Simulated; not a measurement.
# Zone-centre vibrations of BaS

BaS in the cubic space group Fm3̄m; a = 6.285 Å. The modes were computed with LDA by linear response (a plane-wave cutoff of 585 eV and 8 × 8 × 8 k-points). Each line is drawn with a width of 4 cm⁻¹, chosen for the plot; the lines are those of transverse modes, and the longitudinal ones of polar modes lie higher.

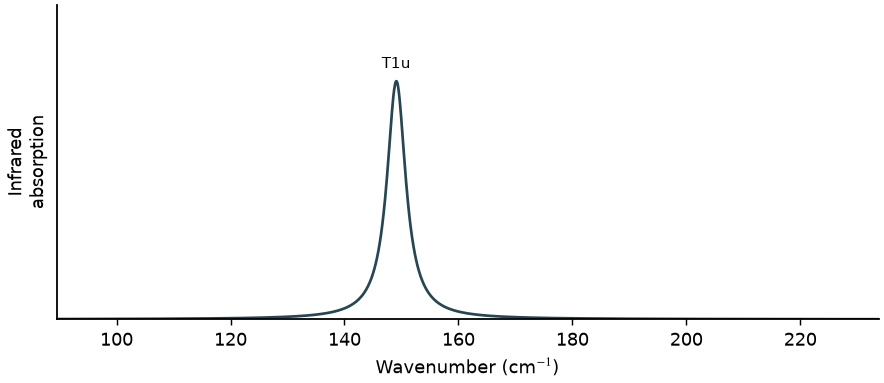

With two atoms in the primitive cell there are 3 optical modes. The two transverse ones lie at 149.1 cm⁻¹; the longitudinal one is lifted by its electric field. No mode appears in both spectra, as must be in a crystal with inversion symmetry. The vibrations raise the dielectric constant from 5.11 (electrons alone) to 14.57. By the Lyddane–Sachs–Teller relation the longitudinal partner of the single infrared mode then lies at 252 cm⁻¹.

Measured cost: 92 s on 4 threads of Intel Xeon at 2.70GHz, shared host (DFPT phonons and Raman tensors, LDA, BaS, 2 atoms, k-mesh 8×8×8, cutoff 585 eV).
